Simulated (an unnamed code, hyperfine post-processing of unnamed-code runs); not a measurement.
## Li2CO3: muon and muonium states

Wanted: stable muon positions in Li2CO3, their energies and their couplings to electrons and nuclei. The muon is a hydrogen atom in the runs.

Program: the unnamed code. Level of theory: DFT, PBE, plane-wave PAW, PAW set soft_2, spin-polarised where the cell is neutral, scalar-relativistic. Results are calculated unless marked as measured.

**1. The starting structure**

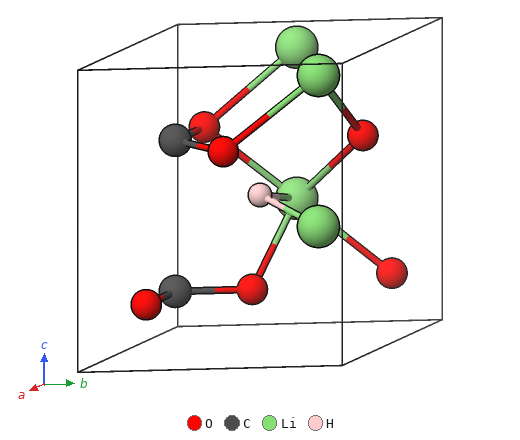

The starting structure, seen slightly off an axis (oxygen red, carbon dark grey, lithium green, hydrogen pink).

The cell holds 13 atoms: 6 O, 2 C, 4 Li and 1 H. Its edges and angles: a = 4.457 Å, b = 4.457 Å, c = 5.125 Å, α = 90.0°, β = 90.0°, γ = 120.0°. It derives from Li2CO3. Nearest the centre at fractional (0.007, 0.323, 0.063): H13 at 0.00 Å, Li10 at 1.53 Å, Li12 at 1.58 Å, O5 at 1.61 Å, O6 at 1.65 Å, O4 at 1.69 Å, C8 at 1.72 Å, O2 at 1.98 Å. The cell carries charge +1.

**2. Start at (0.007, 0.323, 0.063), cell charge +1**

The muon is put 1.53 Å from its nearest atom, a rough guess at a bonding site. The cell has one electron fewer, as for a bare positive muon.

input.yaml reads:

```yaml
crystal:
  lattice:
    - [2.22839956, -3.85970126, 0.0]
    - [2.22839956, 3.85970126, 0.0]
    - [0.0, 0.0, 5.1254]
  atoms:
    - { symbol: O, position: [0.2911, 0.0, 0.75] }
    - { symbol: O, position: [0.0, 0.7089, 0.25] }
    - { symbol: O, position: [0.7089, 0.7089, 0.75] }
    - { symbol: O, position: [0.7089, 0.0, 0.25] }
    - { symbol: O, position: [0.0, 0.2911, 0.75] }
    - { symbol: O, position: [0.2911, 0.2911, 0.25] }
    - { symbol: C, position: [0.0, 0.0, 0.75] }
    - { symbol: C, position: [0.0, 0.0, 0.25] }
    - { symbol: Li, position: [0.666666667, 0.333333333, 0.5] }
    - { symbol: Li, position: [0.333333333, 0.666666667, 0.0] }
    - { symbol: Li, position: [0.333333333, 0.666666667, 0.5] }
    - { symbol: Li, position: [0.666666667, 0.333333333, 0.0] }
    - { symbol: H, position: [0.00733, 0.3228, 0.06277] }
total_charge: 1
kpoints:
  mp_grid: { grid: [3, 3, 2] }
scf:
  lower_state_search: "off"
  occupations: { method: fermi_dirac, width: 0.02 }
hamiltonian:
  xc: pbe
output:
  efg:
    contact_densities: true
    quadrupole_moments_barn: { O: -0.02558, Li: -0.0401 }
  forces: true
# [... lines on directions and stored grids left out ...]
relax:
  f_tol: 0.03
  max_steps: 35
```

On the command line:

```bash
> dft run input.yaml --threads 2 --pin off --max-ram 5120MiB --backend cpu --events-out ev --progress --plain --runs-dir out
```

Numbers of over 12 decimals in the logs are rounded to 6 here.

The program printed:

```text
Engine: dft, aarch64-unknown-linux-gnu
Pseudopotentials: kind: paw
Pseudopotential: O, paw, valence charge 6, recommended cutoff 420 eV (normal), O.paw
Pseudopotential: C, paw, valence charge 4, recommended cutoff 420 eV (normal), C.paw
Pseudopotential: Li, paw, valence charge 3, recommended cutoff 420 eV (normal), Li.paw
Pseudopotential: H, paw, valence charge 1, recommended cutoff 420 eV (normal), H.paw
Functional definition: PBE
  parameter kappa = 0.804
  parameter beta = 0.066725
  exchange = pbe_x(kappa = kappa, mu = beta*pi^2/3)
  correlation = pbe_c(beta = beta)
Crystal: 13 atoms, lattice volume = 88.167 Å³
Basis set: ecut = 420 eV, 1763 PW (Γ), exchange–correlation on 60×60×72 points (8 copies of the dense FFT grid, shifted against one another)
Bands: 41, of which v1, the nominal top of the filled ones, is band 28 counted from 1 (27 counted from 0)
Symmetry: 1 space group operations
Space group: P1 (ITA 1), of the structure as read, at distance tolerance 4.5e-5 Å
k-points: 10 of 18 (time reversal used)
Non-local potential: O, projectors of the file, l = 0: 2, l = 1: 2, l = 2: 1
Non-local potential: C, projectors of the file, l = 0: 2, l = 1: 2, l = 2: 1
Non-local potential: Li, projectors of the file, l = 0: 3, l = 1: 2, l = 2: 1
Non-local potential: H, projectors of the file, l = 0: 2, l = 1: 1
PAW form: soft (Blöchl's): semilocal exchange-correlation on the pseudo side does not see the compensation charge
PAW one-centre angular grid: O, 110 points (default); XC on 64 Gauss nodes
PAW one-centre angular grid: C, 110 points (default); XC on 64 Gauss nodes
PAW one-centre angular grid: Li, 110 points (default); XC on 64 Gauss nodes
PAW one-centre angular grid: H, 110 points (default); XC on 64 Gauss nodes
Initial density: superposition of atomic densities (neutral atoms scaled as one to the charged cell's electrons: chi_scale 0, normalization atom), corrected by the library's trained network
Initial wavefunctions: pseudopotential atomic-orbital guess
Functional: x = pbe(κ = 0.804, μ = 0.219515), c = pbe(β = 0.066725)
SCF iter   1: F=—  HF=-4752.126637 eV  |F-HF|=—  |Δ(HF+E_count)|=         —  Δρ=3.80e-2  dr2=1.04e0  ethr=1.77e-3  ⟨swp⟩=6.1  Hψ=1815  notcnv=0  defer=20
preconditioner: auto → Resta (q_TF=auto, 2.530 Å⁻¹)  ε∞=3.1  [insulator: Δε(μ)=3.112 eV  Ē_g=18.829 eV  σ=0.020 eV  W_gap=1.00  n_scr=22 (ndim 8)  ℏωp=27.4 eV  f_vac=0.000  D(μ)=0.00/eV (n_scr^D=0)  ε∞_Penn≈3.1]
SCF iter   2: F=—  HF=-4751.877677 eV  |F-HF|=—  |Δ(HF+E_count)|=   2.49e-1  Δρ=1.60e-2  dr2=2.19e-1  ethr=1.77e-3  ⟨swp⟩=2.0  Hψ=539  notcnv=0  defer=79
SCF iter   3: F=—  HF=-4751.822118 eV  |F-HF|=—  |Δ(HF+E_count)|=   5.56e-2  Δρ=3.43e-3  dr2=9.54e-3  ethr=3.91e-4  ⟨swp⟩=2.2  Hψ=527  notcnv=0  defer=81
[...]
relax step  17: F+E_penalty+E_count = -4754.47613964 eV  Δ(F+E_penalty+E_count) = -2.611e-7 eV  max|allowed force component| = 8.639e-3 eV/Å  Δτ_max = 0.0000 Å  (4 SCF iters, accepted)
NSCF: frozen V_eff on 10 k-points
[...]
SCF converged after 4 iterations
Free energy (F): -4754.476140 eV
Harris-Foulkes:  -4754.476140 eV  (|F-HF|=1.62e-9)
Internal energy: -4754.476140 eV  (E = F + TS)
E sigma→0 (E₀):  -4754.476140 eV
Fermi energy:    7.643864 eV
[...]
--- Forces (eV/Å), atoms counted from 1 ---
  atom   1  O     -0.00045046     0.00036884    -0.00002923
  atom   2  O      0.00348373     0.00072482     0.00064766
  atom   3  O     -0.00095121    -0.00864218     0.00038461
  atom   4  O     -0.00242945    -0.00295660    -0.00044378
  atom   5  O     -0.00018430    -0.00255055    -0.00045537
  atom   6  O     -0.00238089    -0.00149154     0.00040410
  atom   7  C      0.00102563     0.00368886    -0.00049985
  atom   8  C     -0.00105260     0.00388634    -0.00084614
  atom   9  Li     0.00143940     0.00286903     0.00170032
  atom  10  Li     0.00289980    -0.00055434     0.00256434
  atom  11  Li     0.00302871    -0.00055509    -0.00192477
  atom  12  Li     0.00069775     0.00281134    -0.00130856
  atom  13  H     -0.00509338     0.00235690    -0.00019222
  max |Σ_I F_I| component: 4.42e-5 eV/Å
--- PAW observables at the nuclei: V_zz in 10²¹ V/m², potentials from the cell's mean, atoms counted from 1 ---
[...]
atom  12  Li V_zz =    -0.104493   η = 0.8292   by run symmetry: allowed   C_q = +0.1013 MHz
            electrostatic potential = -170.122417 V   contact ρ = 94.511344 e/Å³
  atom  13  H  V_zz =    +3.118473   η = 0.0588   by run symmetry: allowed
            electrostatic potential = -37.107170 V   contact ρ = 2.902765 e/Å³
--- Band table (eV; the first three rows and the last of 10) ---
  k-point 0: bands = [... 24 lower, 4.3237, 4.3575, 4.7096, 4.7585, 9.4871, 12.2495, 12.4184, 15.1307, ... 9 higher]
  k-point 1: bands = [... 24 lower, 4.3232, 4.5574, 4.8304, 4.9065, 10.1785, 11.2707, 13.3727, 15.6721, ... 9 higher]
  k-point 2: bands = [... 24 lower, 4.1033, 4.2499, 4.4343, 5.3797, 9.9541, 12.1819, 13.2840, 15.0014, ... 9 higher]
  k-point 9: bands = [... 24 lower, 3.9330, 4.1201, 4.3672, 5.3737, 10.2801, 11.1553, 14.0368, 15.9691, ... 9 higher]
--- Relaxed structure (17 steps of the walk, 16 accepted, 0 SCFs on fresh bases) ---
  F+E_penalty+E_count = -4754.47613964 eV   max|allowed force component| = 8.639e-3 eV/Å
  atoms:
    - { symbol: O, position: [0.242419, -0.063530, 0.774029] }
    - { symbol: O, position: [-0.00949037, 0.728191, 0.274022] }
    - { symbol: O, position: [0.657268, 0.658402, 0.774047] }
    - { symbol: O, position: [0.707558, 0.022291, 0.274103] }
    - { symbol: O, position: [-0.033705, 0.236389, 0.774101] }
    - { symbol: O, position: [0.285073, 0.307828, 0.274039] }
    - { symbol: C, position: [-0.044612, -0.073542, 0.774061] }
    - { symbol: C, position: [-0.00464532, 0.019544, 0.274062] }
    - { symbol: Li, position: [0.656402, 0.338888, 0.504036] }
    - { symbol: Li, position: [0.338031, 0.703846, 0.063724] }
    - { symbol: Li, position: [0.337944, 0.703748, 0.484355] }
    - { symbol: Li, position: [0.656492, 0.338954, 0.044087] }
    - { symbol: H, position: [0.218596, 0.401791, -0.225898] }
```

Wall time 36 s (2 threads of Arm Neoverse V2, shared host); peak memory 0.35 GiB.

The steps of the relaxation:

```tsv
step	energy less that of the first step (eV)	largest force component (eV/Å)
1	0.0000	3.0113
2	-0.7970	2.1302
3	-1.6340	1.4800
4	-1.2168	9.9564
5	-1.9079	1.1454
6	-2.0589	0.4947
7	-2.1353	0.1844
8	-2.1924	1.0036
9	-2.2038	1.3904
10	-2.3183	0.7132
11	-2.4082	0.6939
12	-2.5165	0.2861
13	-2.5730	1.3040
14	-2.6538	0.1371
15	-2.6548	0.1797
16	-2.6557	0.0087
17	-2.6557	0.0086
```

Relaxation step 4 was tried and not accepted.

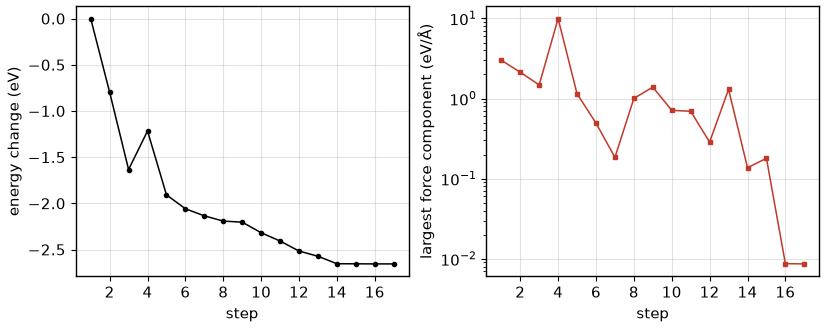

Energy and largest force along the relaxation.

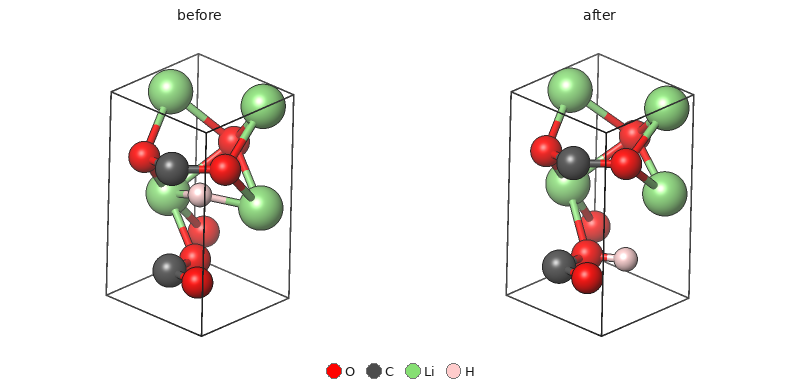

The structure before and after the relaxation, drawn at the same scale.

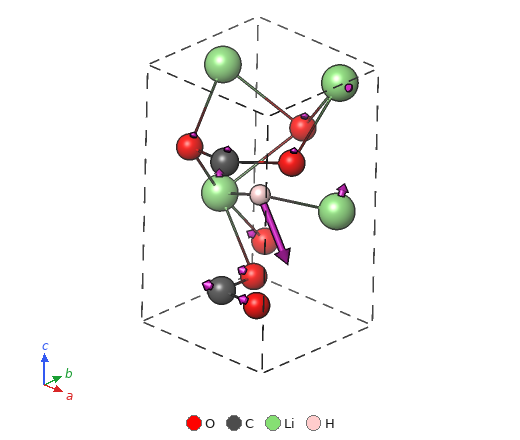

Displacements in the relaxation, scaled; the longest in the cell stands for 1.69 Å.

The atoms that moved most (Å):

```tsv
atom	dx	dy	dz	length
H13	0.647	-0.511	-1.480	1.694
Li10	0.093	0.125	0.327	0.362
C7	-0.263	-0.112	0.123	0.311
O1	-0.250	-0.057	0.123	0.285
O3	-0.228	0.004	0.123	0.259
O5	-0.197	-0.081	0.124	0.246
Li12	-0.010	0.061	0.226	0.234
Li11	0.093	0.125	-0.080	0.175
```

The relaxed structure:

```
O C Li H
1.0
     2.22840   -3.85970    0.00000
     2.22840    3.85970    0.00000
     0.00000    0.00000    5.12540
O C Li H
6 2 4 1
Direct
  0.24242 0.93647 0.77403
  0.99051 0.72819 0.27402
  0.65727 0.65840 0.77405
  0.70756 0.02229 0.27410
  0.96630 0.23639 0.77410
  0.28507 0.30783 0.27404
  0.95539 0.92646 0.77406
  0.99535 0.01954 0.27406
  0.65640 0.33889 0.50404
  0.33803 0.70385 0.06372
  0.33794 0.70375 0.48436
  0.65649 0.33895 0.04409
  0.21860 0.40179 0.77410
```

Nearest to the muon at the end: O 0.99 Å, O 1.70 Å, C 1.84 Å, Li 1.89 Å, Li 1.89 Å, O 2.13 Å. The second moment of the nuclear dipoles gives a zero-field width Δ of 0.352 μs⁻¹.

**3. Start at (0.007, 0.323, 0.063), neutral cell**

The muon is put 1.53 Å from its nearest atom, a rough guess at a bonding site. The cell keeps the electron, as for muonium.

Changes to input.yaml since step 2:

```diff
@@ -18,4 +18,5 @@
     - { symbol: Li, position: [0.666666667, 0.333333333, 0.0] }
-    - { symbol: H, position: [0.00733, 0.3228, 0.06277] }
-total_charge: 1
+    - { symbol: H, position: [0.00733, 0.3228, 0.06277], spin: 0.8 }
+magnetization:
+  spin_polarized: true
 kpoints:
```

The program printed:

```text
[...]
Crystal: 13 atoms, lattice volume = 88.167 Å³
Basis set: ecut = 420 eV, 1763 PW (Γ), exchange–correlation on 60×60×72 points (8 copies of the dense FFT grid, shifted against one another)
Bands: 42, of which v1, the nominal top of the filled ones, is band 29 counted from 1 (28 counted from 0)
[... 1 set-up line as in the run before ...]
[...]
k-points: 10 of 18 (time reversal used)
[...]
Starting moments: Σ|m| = 0.8 μB on 1 of 13 sites
[...]
SCF iter   1: F=—  HF=-4746.548662 eV  |F-HF|=—  |Δ(HF+E_count)|=         —  Δρ=6.30e-2 (↑6.30e-2 ↓5.64e-2)  dr2=1.29e1  dr2_m=8.36e-2  M=1.000 μB ∫|m|=1.003 μB  β_m=1.00  ethr=3.10e-3  ⟨swp⟩=6.2  Hψ=3611  notcnv=0  defer=27
[...]
spin=Collinear: Resta preconditioning applied to the charge; magnetization (m = ρ↑ − ρ↓) channel mixes plain (no charge-response kernel on spin).
[...]
--- Band table (eV; the first three rows and the last of 20) ---
[...]
--- Relaxed structure (26 steps of the walk, 24 accepted, 0 SCFs on fresh bases) ---
  F+E_penalty+E_count = -4745.24430953 eV   max|allowed force component| = 2.108e-2 eV/Å
  atoms:
    - { symbol: O, position: [0.302482, -0.0085493, 0.748175] }
    - { symbol: O, position: [0.017684, 0.727601, 0.256207] }
    - { symbol: O, position: [0.712120, 0.694584, 0.744730] }
    - { symbol: O, position: [0.732403, 0.028779, 0.241436] }
    - { symbol: O, position: [-0.000564347, 0.274695, 0.782441] }
    - { symbol: O, position: [0.311217, 0.316442, 0.276991] }
    - { symbol: C, position: [0.00793855, -0.024261, 0.700731] }
    - { symbol: C, position: [0.020047, 0.018551, 0.305750] }
    - { symbol: Li, position: [0.677465, 0.339693, 0.504869] }
    - { symbol: Li, position: [0.344330, 0.700183, 0.014539] }
    - { symbol: Li, position: [0.357426, 0.687613, 0.498019] }
    - { symbol: Li, position: [0.635447, 0.382730, 0.025467] }
    - { symbol: H, position: [-0.110666, 0.184738, -0.036584] }
[key lines of the parts left out:]
SCF converged after 4 iterations
Magnetization: 0.0000 μB (28.5000 up, 28.5000 down)
Free energy (F): -4745.244310 eV
Fermi energy:    7.675354 eV
```

Wall time 2 min (2 threads); peak memory 0.38 GiB; 4 min of CPU time.

Step by step (22 of 26):

```tsv
step	energy less that of the first step (eV)	largest force component (eV/Å)
1	0.0000	1.6833
2	-0.3635	1.0556
3	-0.5484	0.7414
5	-0.7805	0.3719
6	-0.8109	0.2146
7	-0.9080	0.9106
8	-1.2010	2.2869
9	-1.1474	6.9655
11	-1.8457	1.3151
12	-1.9729	0.4984
13	-2.0437	0.8698
14	-2.0329	0.5393
15	-2.0675	0.1010
16	-2.0679	0.1852
18	-2.0700	0.0218
19	-2.0707	0.0420
20	-2.0722	0.1623
21	-2.0816	0.2182
22	-2.1197	0.1493
24	-2.1327	0.1213
25	-2.1339	0.0211
26	-2.1339	0.0211
```

Relaxation steps 9, 14 were tried and not accepted.

The atoms that moved most (Å):

```tsv
atom	dx	dy	dz	length
H13	-0.571	-0.077	-0.509	0.769
Li12	0.041	0.311	0.131	0.340
C8	0.086	-0.006	0.286	0.298
C7	-0.036	-0.124	-0.253	0.284
O5	-0.038	-0.061	0.166	0.181
O6	0.101	0.020	0.138	0.173
Li10	0.099	0.087	0.075	0.151
O4	0.117	0.020	-0.044	0.126
```

Nearest to the muon at the end: O 1.03 Å, O 1.59 Å, Li 1.78 Å, C 1.86 Å, C 2.10 Å, Li 2.19 Å. The cell's moment is 0.00 μB: the start moment was lost and the run ended unpolarised, so it gives no muonium coupling; whether a polarised solution lies lower at this site wasn't tested.

**4. Start at (0.162, -0.226, 0.751), neutral cell**

The electron is added to the relaxed positive state, to see whether it binds there.

input.yaml, the sections that differ from step 3:

```yaml
crystal:
  lattice:
    - [2.22839956, -3.85970126, 0.0]
    - [2.22839956, 3.85970126, 0.0]
    - [0.0, 0.0, 5.1254]
  atoms:
    - { symbol: O, position: [0.2487614421, 0.0261151532, 0.7507188674] }
    - { symbol: O, position: [0.0013152646, 0.7067793294, 0.2507739167] }
    - { symbol: O, position: [0.6725943229, 0.7497200119, 0.7508041355] }
    - { symbol: O, position: [0.7161729433, 0.0012611429, 0.2507881138] }
    - { symbol: O, position: [-0.0205120604, 0.3347882388, 0.7507464856] }
    - { symbol: O, position: [0.2932215906, 0.2842838559, 0.2507374851] }
    - { symbol: C, position: [-0.0504501225, 0.0366684002, 0.7507487867] }
    - { symbol: C, position: [0.0027166531, -0.0035395239, 0.2507556176] }
    - { symbol: Li, position: [0.6611953598, 0.3352892782, 0.4806103241] }
    - { symbol: Li, position: [0.344196366, 0.6537713003, 0.0405435474] }
    - { symbol: Li, position: [0.3442002869, 0.6536955832, 0.460999869] }
    - { symbol: Li, position: [0.6611534766, 0.3353852039, 0.0207953883] }
    - { symbol: H, position: [0.1621844769, -0.2260679741, 0.7507374627], spin: 0.8 }
# magnetization, kpoints, scf, hamiltonian, output, relax: as in step 3
```

The program printed:

```text
[...]
Crystal: 13 atoms, lattice volume = 88.167 Å³
Basis set: ecut = 420 eV, 1763 PW (Γ), exchange–correlation on 60×60×72 points (8 copies of the dense FFT grid, shifted against one another)
Bands: 42, of which v1, the nominal top of the filled ones, is band 29 counted from 1 (28 counted from 0)
[... 1 set-up line as in the run before ...]
[...]
k-points: 10 of 18 (time reversal used)
[...]
Starting moments: Σ|m| = 0.8 μB on 1 of 13 sites
[...]
SCF iter   1: F=—  HF=-4747.324985 eV  |F-HF|=—  |Δ(HF+E_count)|=         —  Δρ=5.96e-2 (↑5.95e-2 ↓5.96e-2)  dr2=1.11e1  dr2_m=2.51e-1  M=0.000 μB ∫|m|=0.176 μB  β_m=0.30  ethr=3.10e-3  ⟨swp⟩=6.0  Hψ=3639  notcnv=0  defer=35
[...]
--- Band table (eV; the first three rows and the last of 20) ---
[...]
--- Relaxed structure (17 steps of the walk, 17 accepted, 0 SCFs on fresh bases) ---
  F+E_penalty+E_count = -4745.19650267 eV   max|allowed force component| = 1.665e-2 eV/Å
  atoms:
    - { symbol: O, position: [0.260352, 0.012076, 0.746938] }
    - { symbol: O, position: [-0.00422176, 0.713632, 0.241953] }
    - { symbol: O, position: [0.674368, 0.733369, 0.755312] }
    - { symbol: O, position: [0.705046, 0.010125, 0.257600] }
    - { symbol: O, position: [-0.017580, 0.325343, 0.755261] }
    - { symbol: O, position: [0.292283, 0.297152, 0.244939] }
    - { symbol: C, position: [-0.043092, 0.024595, 0.806919] }
    - { symbol: C, position: [-0.00526074, 0.00738069, 0.208334] }
    - { symbol: Li, position: [0.663132, 0.340991, 0.484892] }
    - { symbol: Li, position: [0.343003, 0.665918, 0.036500] }
    - { symbol: Li, position: [0.346434, 0.656414, 0.462728] }
    - { symbol: Li, position: [0.659803, 0.343158, 0.014481] }
    - { symbol: H, position: [0.162483, -0.242004, 0.743902] }
[key lines of the parts left out:]
SCF converged after 7 iterations
Magnetization: -0.0000 μB (28.5000 up, 28.5000 down)
Free energy (F): -4745.196503 eV
Fermi energy:    8.094413 eV
```

It took 71 s on 2 threads; peak memory 0.38 GiB; 2.3 min of CPU time.

The steps of the relaxation:

```tsv
step	energy less that of the first step (eV)	largest force component (eV/Å)
1	0.0000	2.8593
2	-0.2278	0.9653
3	-0.2713	0.1336
4	-0.2727	0.1136
5	-0.2756	0.0818
6	-0.2760	0.0470
7	-0.2762	0.0204
8	-0.2764	0.0855
9	-0.2790	0.3066
10	-0.3109	1.0411
11	-0.4503	1.0059
12	-0.6590	2.1197
13	-0.7172	1.7582
14	-0.8210	0.2544
15	-0.8253	0.1231
16	-0.8260	0.0502
17	-0.8275	0.0166
```

The atoms that moved most (Å):

```tsv
atom	dx	dy	dz	length
C7	-0.011	-0.075	0.288	0.298
C8	0.007	0.073	-0.217	0.229
O1	-0.005	-0.099	-0.019	0.101
O4	-0.005	0.077	0.035	0.085
O3	-0.032	-0.070	0.023	0.081
H13	-0.035	-0.063	-0.035	0.080
O6	0.027	0.053	-0.030	0.067
O2	0.003	0.048	-0.045	0.066
```

Final coordinates:

```xyz
13
Lattice="2.2284 -3.8597 0.0000 2.2284 3.8597 0.0000 0.0000 0.0000 5.1254" Properties=species:S:1:pos:R:3 pbc="T T T"
O     0.6071   -0.9583    3.8284
O     1.5808    2.7707    1.2401
O     3.1370    0.2277    3.8713
O     1.5937   -2.6822    1.3203
O     0.6858    1.3236    3.8710
O     1.3135    0.0188    1.2554
C    -0.0412    0.2613    4.1358
C     0.0047    0.0488    1.0678
Li    2.2376   -1.2434    2.4853
Li    2.2483    1.2464    0.1871
Li    2.2347    1.1964    2.3717
Li    2.2350   -1.2222    0.0742
H    -0.1772   -1.5612    3.8128
```

Nearest to the muon at the end: O 0.99 Å, O 1.68 Å, Li 1.82 Å, Li 1.84 Å, C 1.86 Å, O 2.12 Å. The cell's moment is 0.00 μB: the start moment was lost and the run ended unpolarised, so it gives no muonium coupling; whether a polarised solution lies lower at this site wasn't tested.

**5. The sites together**

```tsv
start	cell charge	energy above the lowest of this charge (eV)	nearest atoms (Å)	A_iso (MHz)	Δ (μs⁻¹)
1	+1	0.00	O 0.99, O 1.70	-	0.352
1	0	0.00	O 1.03, O 1.59	-	-
2	+1	0.00	O 0.99, O 1.70	-	0.352
2	0	0.05	O 0.99, O 1.68	-	-
```

**6. What came out**

| Property | Result |
| --- | --- |
| lowest site found, positive muon | O 0.99, O 1.70 Å; Δ 0.352 μs⁻¹ |
| lowest site found, neutral cell | O 1.03, O 1.59 Å; no coupling read |

**Reading.** The positive muon binds to one O at 0.99 Å. In zero field the polarisation of the positive muon would relax on a scale of 1/Δ = 2.8 μs. Only a few starting points were tried, so a lower site may exist. The muon is held at rest: its zero-point motion, several tenths of an eV, can reorder sites and changes contact couplings. A charged cell sits in a uniform background, and the muon's images lie only 4.5 Å apart, which can shift site energies by tenths of an eV. Semilocal functionals tend to spread the electron of a neutral centre too far.

[Logs are printed without paths, hosts, clocks, repeated set-up lines and the standing remarks that a program may print on its own settings, such as how far it seeks lower states.]

[Hosts, paths, dates, database ids (printed as entryN), source tags and the programs' standing remarks are cut or masked in the printed files.]
